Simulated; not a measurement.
**Formation energy and levels of the interstitial Li_i (void) in C (Fd-3m)**

Wanted: the transition levels of a interstitial in C (Fd-3m), from a cell of 128 host atoms with 1 Li put in.

Calculated with an electronic-structure code; place-levels on PBEsol runs: charge-transition levels and formation energies with image-charge correction and potential alignment at the atomic sites; PAW set soft_1.

The experiments to compare with:

“Fermi level pinning by defects can explain the large reported carbon 1s binding energy variations in diamond” (2019, arxiv:1902.02958) quotes from earlier work for C, diamond (bulk crystal): band gap (band gap, experimental literature value) 5.5 eV [literature value quoted in passing in the introduction; temperature not stated].

### 1. The starting structure

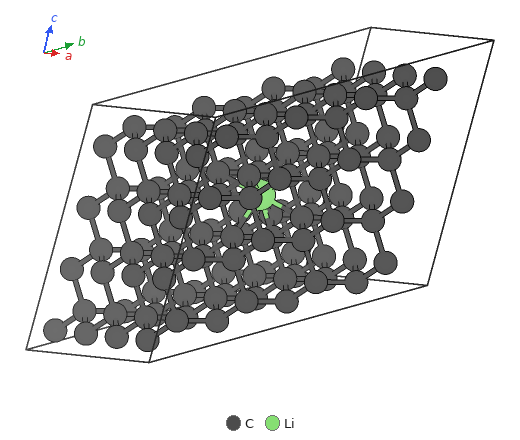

The starting structure, seen slightly off an axis (carbon dark grey, lithium green).

The cell holds 129 atoms: 128 C and 1 Li. Cell: a = 10.052 Å, b = 10.052 Å, c = 10.052 Å, α = 60.0°, β = 60.0°, γ = 60.0°. It derives from C (space group Fd-3m). Nearest the centre at fractional (0.188, 0.688, 0.688): Li129 at 0.00 Å, C61 at 1.54 Å, C55 at 1.54 Å, C31 at 1.54 Å, C63 at 1.54 Å, C54 at 1.78 Å, C56 at 1.78 Å, C62 at 1.78 Å.

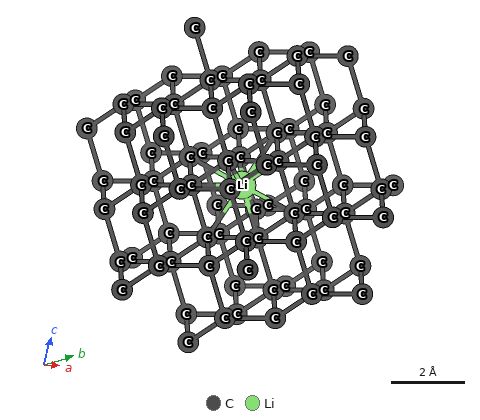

The atoms within 5 Å of the centre.

Screening for the image-charge correction: ε∞ = 5.87, ε0 = 5.87, from a response run on this crystal (DFPT, PBEsol) at that run's own cell.

The cell's shortest repeat is 10.1 Å.

### 2. Charge states

Levels follow from differences of total energies between charge states, each relaxed by itself.

Random displacements of about 0.05 Å break the site symmetry at the start, so that the relaxation can reach a distorted minimum if there is one. Forces are taken at one point at (¼, ¼, ¼). The cell holds 1 electron fewer than the neutral one, with a uniform background that keeps it neutral on the whole.

The sampling was tested on the host first: at the k-points planned (1x1x1 shifted 0.25 0.25 0.25) its energy lies 0.034 eV an atom from the dense-mesh value, so the final energies take a denser sampling.

One of the inputs; charge, spin and start change from state to state.

File qp1.relax/input.yaml:

```yaml
crystal:
  lattice:
    - [0.0, 1.77688093, 1.77688093]
    - [1.77688093, 0.0, 1.77688093]
    - [1.77688093, 1.77688093, 0.0]
  atoms:
    - { symbol: C, position: [0.0, 0.0, 0.0] }
    - { symbol: C, position: [0.25, 0.25, 0.25] }
  supercell: [4, 4, 4]
  defects:
    - { interstitial: { symbol: Li, position: [0.1875, 0.6875, 0.6875] } }
total_charge: 1
basis:
  ecutwfc: 420
  xc_grid: 2
hamiltonian:
  xc: pbesol
  pseudopotentials: { kind: paw, paw: { folder: soft_1 }, xc_functional: pbe }
kpoints:
  mp_grid: { grid: [1, 1, 1], shift: [0.25, 0.25, 0.25] }
scf:
  occupations: { method: fixed }
  max_iter: 60
output:
  forces: true
  charged_corrections: { epsilon: 5.87, static_epsilon: 5.87 }
relax:
  f_tol: 0.02
  max_steps: 80
  random_displacement: { amplitude: 0.05, seed: 927 }
checkpoint:
  write: "../qp1.relax.run"
  compress: false
  write_wavefunctions: true
  write_every: 100000
```

Started as:

```bash
$ dft run input.yaml --threads 4 --pin off --max-ram 7536MiB --backend cpu --events-out ev --progress --plain --runs-dir out
```

Defect states can disperse in a cell of this size, so the energy is taken again at a 2×2×2 shifted mesh, on the relaxed structure.

The run of this state that the levels use, under PBEsol:

File qp1.point/input.yaml:

```yaml
crystal:
  checkpoint: "../qp1.relax.run"
  host: checkpoint
total_charge: 1
basis:
  ecutwfc: 420
  xc_grid: 2
hamiltonian:
  xc: pbesol
  pseudopotentials: { kind: paw, paw: { folder: soft_1 }, xc_functional: pbe }
kpoints:
  mp_grid: { grid: [2, 2, 2], shift: [0.5, 0.5, 0.5] }
scf:
  occupations: { method: fermi_dirac, width: 0.01 }
  max_iter: 60
output:
  forces: true
  eigenvalues: true
  charged_corrections:
    epsilon: 5.87
    static_epsilon: 5.87
    defect_position: [0.1875, 0.6875, 0.6875]
  eigenstates: { localisation: true }
  populations: true
  band_densities: [{ bands: [v1, v1] }, { bands: [c1, c1] }]
  write_density: true
  write_potential: true
  volumetric_format: npy
checkpoint:
  read: "../qp1.relax.run"
  write: "../qp1.point.run"
  compress: false
  write_wavefunctions: false
  write_every: 100000
```

Relaxations under PBEsol at one point at (¼, ¼, ¼); times on 4 threads of Arm Neoverse V2, shared host:

| charge | moment (μB) | occupations | outcome | steps | largest displacement against the far atoms (Å) | time |
| --- | --- | --- | --- | --- | --- | --- |
| 0 | 1 | fixed | converged | 26 | 0.25 | 10 min |
| +1 | 0 | fixed | converged | 7 | 0.08 | 76 s |

Single points under PBEsol at a 2×2×2 shifted mesh; times on 4 threads of Arm Neoverse V2, shared host:

```
charge  moment (μB)  occupations    outcome     time
     0            1  fermi-dirac  converged  3.9 min
    +1            0  fermi-dirac  converged  1.8 min
```

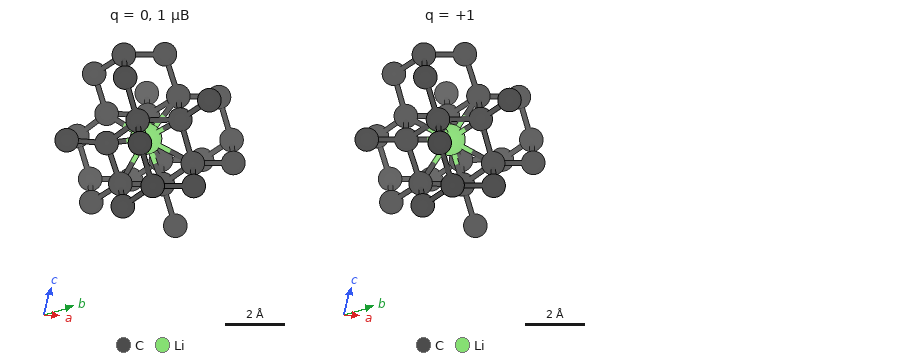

The structures near the centre after relaxation with PBEsol, by charge.

Distances (Å) from Li129 to the nearest atoms after relaxation with PBEsol:

```csv
charge,moment (μB),1.,2.,3.,4.,5.,6.
0,1,C 1.61,C 1.62,C 1.67,C 1.67,C 1.78,C 1.82
+1,0,C 1.62,C 1.62,C 1.62,C 1.62,C 1.83,C 1.83
```

### 3. Levels against the band edges, PBEsol

A charged cell interacts with its images and the background, and its potential has another zero than the host's. place-levels removes the first by a point-charge model, screened by the static dielectric constant since the ions have relaxed around the charge, and the second by comparing potentials at atoms far from the defect.

The host is a run of the defect-free crystal in the same cutoffs, grids and k-points, so that basis and sampling errors cancel in part in the differences. The host is run in a cell of 2 atoms on a matching mesh. Its band edges are searched through the zone by a band path, so the gap is smaller than, or equal to, that on the mesh. Chemical potentials are energies per atom of Li (bcc), run with the same functional and cutoff.

File levels.point.yaml:

```yaml
host:
  run: host.point.run
states: [q0_M1.point.run, qp1.point.run]
geometry_from:
  q0_M1.point.run: q0_M1.relax.run
  qp1.point.run: qp1.relax.run
  host.point.run: host.relax.run
chemical_potentials:
  Li:
    energy: -202.997011
    dataset: <sha256 of the dataset>
epsilon: 5.87
static_epsilon: 5.87
vertical:
  - { from: qp1.point.run, to: qp1.point_neutral.run }
```

Started as:

```bash
$ dft place-levels levels.point.yaml -- --threads 4 --pin off --max-ram 7536MiB
```

Numbers of over 12 decimals in the logs are rounded to 6 here.

The log of the run:

```text
[... repeated set-up lines and file paths are left out, and long positions are rounded to six places ...]
(+1/0) 3.998 eV above the valence edge, 0.022 eV under the conduction edge
formation energy of charge +1: +4.426 eV with the Fermi level at the valence edge
formation energy of charge 0: +8.424 eV with the Fermi level at the valence edge
vertical +1 to 0: no energy, since no alignment is typed
  the change from vertical[0].from (qp1.point.run) to vertical[0].to (qp1.point_neutral.run): by its potential at epsilon 5.87 it stands at 0.191 0.691 0.691, with an rms radius of about 4.9 Å (2.8 2.8 2.8 Å across the planes of the cell's vectors); [...]
  edges by pbesol, gap 4.020 eV; the host is sampled to repeats of 20.10 Å
  the defect's cells are sampled to repeats of 20.10 Å, like sampling
  charge +1: -31785.7071 eV with its correction of +0.447 eV, at epsilon 5.87, aligned at sites: +0.0516 eV, mean over 46 atomic sites at or beyond 5.03 Å from the defect at [0.1875, 0.6875, 0.6875], with +0.000000 for the charge's moments and without [...]
  charge 0: +0.032 eV for its dipole among its images, +0.000 omitted
  of states[1] (qp1.point.run): how wide its charge is, is not read beside other atoms or cores, and a band state would take no correction. [...]
  of vertical[0].from (qp1.point.run): it parts from the run at its places by a charge that spreads by about 2.8 Å along one vector (1.4 Å or more is wide), by its potential at epsilon 5.87, taken for that of held ions (one typed too small widens it), where [...]
  vertical[0].to (qp1.point_neutral.run): levels filled in part (TS 0.008 eV): its energy is of no whole electron's
```

It took 0.23 s on 4 threads of Arm Neoverse V2, shared host.

Levels between the charges placed, in eV above the valence top:

|  | gap (eV) | (+1/0) |
| --- | --- | --- |
| PBEsol | 4.02 | 4.00 |

Corrections by state:

| charge | moment (μB) | image terms and alignment (eV) | band filling (eV) | ε used | over the lowest of its charge, as the program ranks them, band filling apart (eV) |
| --- | --- | --- | --- | --- | --- |
| +1 | 0.0 | 0.447 | - | 5.87 | 0.000 |
| 0 | 1.0 | 0.032 | - | - | 0.000 |

The charged structures listed were also run neutral, and place-levels reads from each pair, by the potential or the spins, how wide the charge is by which they differ; that can be the carrier of either run.

```
charge  rms radius (Å)  spread where it is widest against the cell (Å)  wide from (Å)  reading
    +1             4.9                                            2.84           1.42     wide
```

The neutral runs of these pairs need not share the spin of the lowest neutral state, and very wide values only mean spread over the cell.

From the program's caveats on the states, each cut to its opening words:

- charge +1: how wide its charge is, is not read beside other atoms or cores, and a band state would take no correction

Chemical potentials of the elements' reference phases, run alike. Formation energies (elemental references), with the Fermi level at the valence top and at the conduction bottom (gap 4.02 eV):

```
charge  at valence top (eV)  at conduction bottom (eV)  correction included (eV)
    +1                 4.43                       8.45                      0.45
     0                 8.42                       8.42                      0.03
```

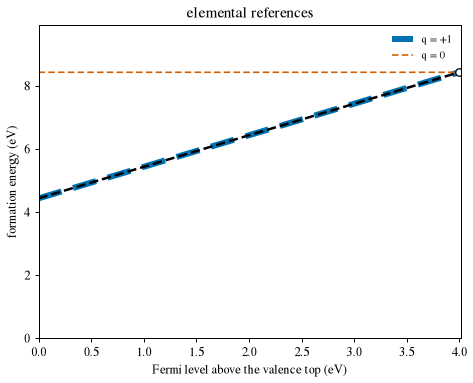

Formation energy against Fermi level; the thick line follows the lowest charge state and circles mark the transition levels.

The charge transition levels (eV, zero at the valence-band top of the host):

```csv
,conduction bottom,valence top
Li_i (void),4.02,0.00
```

```
              level  energy (eV)
Li_i (void)  (+1/0)         4.00
```

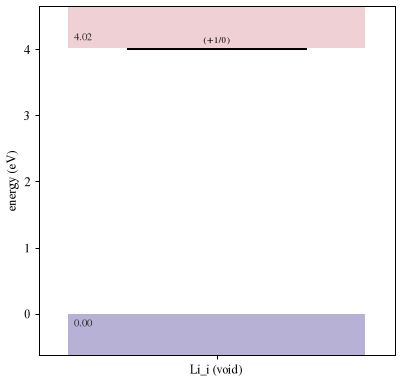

Charge transition levels. Shaded: valence and conduction bands.

### 4. Effect of the sampling

The relaxations' own energies give the levels at their sampling, for comparison.

File levels.relax_mesh.yaml:

```yaml
host:
  run: host.relax.run
states: [q0_M1.relax.run, qp1.relax.run]
chemical_potentials:
  Li:
    energy: -202.997011
    dataset: <sha256 of the dataset>
```

Started as:

```bash
$ dft place-levels levels.relax_mesh.yaml -- --threads 4 --pin off --max-ram 7536MiB
```

The log of the run:

```text
(+1/0) 3.812 eV above the valence edge, 0.199 eV under the conduction edge
formation energy of charge +1: +4.438 eV with the Fermi level at the valence edge
formation energy of charge 0: +8.250 eV with the Fermi level at the valence edge
  edges by pbesol, gap 4.011 eV; the host is sampled to repeats of 10.05 Å
[... the lines on each state left out ...]
```

Wall time 0.09 s (4 threads).

Levels between neighbouring charges, in eV above the valence top:

```
                        gap (eV)  (+1/0)
one point at (¼, ¼, ¼)      4.01    3.81
  a 2×2×2 shifted mesh      4.02    4.00
```

Going from one point at (¼, ¼, ¼) to a 2×2×2 shifted mesh moves the levels that carry no band-filling term by up to 0.19 eV and formation energies against the elements by up to 0.17 eV.

### 5. What came out

| Item | Value |
| --- | --- |
| gap of the host | 4.02 eV (PBEsol) |
| level (plus 1/0) | 4.00 eV above the valence top |
| lowest of the charges placed, just above the valence top (0.02 eV) | +1 |
| lowest of the charges placed, just below the conduction bottom (0.02 eV) | 0 |
| lowest formation energy at mid-gap of the charges run, elemental references | 6.44 eV |
| standing of these levels | doubtful, see below |

**Reading.** Of the charges placed (0 and +1), the lowest changes at 4.00 eV (+1/0) above the valence top, in a gap of 4.02 eV. A neutral run at a charged structure lies 0.09 eV below the neutral state placed. Unless it holds a band carrier, charge 0 isn't at its lowest here, and with that energy the steps would read (+1/0) 3.91 eV, which can change which charges are lowest. (+1/0) lies nearer to a band edge than the share of the finite-size correction in it (0.41 eV), and that correction holds for a localised charge alone. (+1/0) lies 0.02 eV from a band edge, less than the doubt on such levels. Charges above +1 and below 0 were not placed, so these runs say nothing of levels that involve them. States placed: +1 at 0 μB; 0 at 1 μB. Other spin states or structures, where not listed, weren't placed. Li is taken at its element; compounds, which aren't counted here, bound the chemical potentials and would shift these formation energies. Going from one point at (¼, ¼, ¼) to a 2×2×2 shifted mesh moves the levels that carry no band-filling term by up to 0.19 eV and formation energies against the elements by up to 0.17 eV. What this leaves open: PBEsol makes the gap too small and tends to spread out bound carriers; force components of up to 0.15 eV/Å remain in a run at the final settings.

Calculation against experiment:

| quantity | measured | PBEsol |
| --- | --- | --- |
| band gap (least gap of the host) (eV) | 5.5 | 4.02 (-1.48 eV) |

Measured values from arxiv:1902.02958 (2019).

Verdict: The band gap is off by -1.48 eV: a clear miss. Local and semilocal functionals usually give gaps below the measured ones. Zero-point and thermal motion shift the measured gap.

[Logs are printed without paths, hosts, clocks, repeated set-up lines and the standing remarks that a program may print on its own settings, such as how far it seeks lower states.]

[Hosts, paths, dates, database ids (printed as entryN), source tags and the programs' standing remarks are cut or masked in the printed files.]

[Where a table of states has a column of steps, it counts the stored structures, which are thinned; the runs took as many ionic steps or more.]

[A defect's name tells the site on which it was built; relaxed atoms can leave that site.]

[For some hosts the program warned that the k-mesh of the response run may be too coarse for force constants and the static dielectric constant; such warnings are not shown here.]
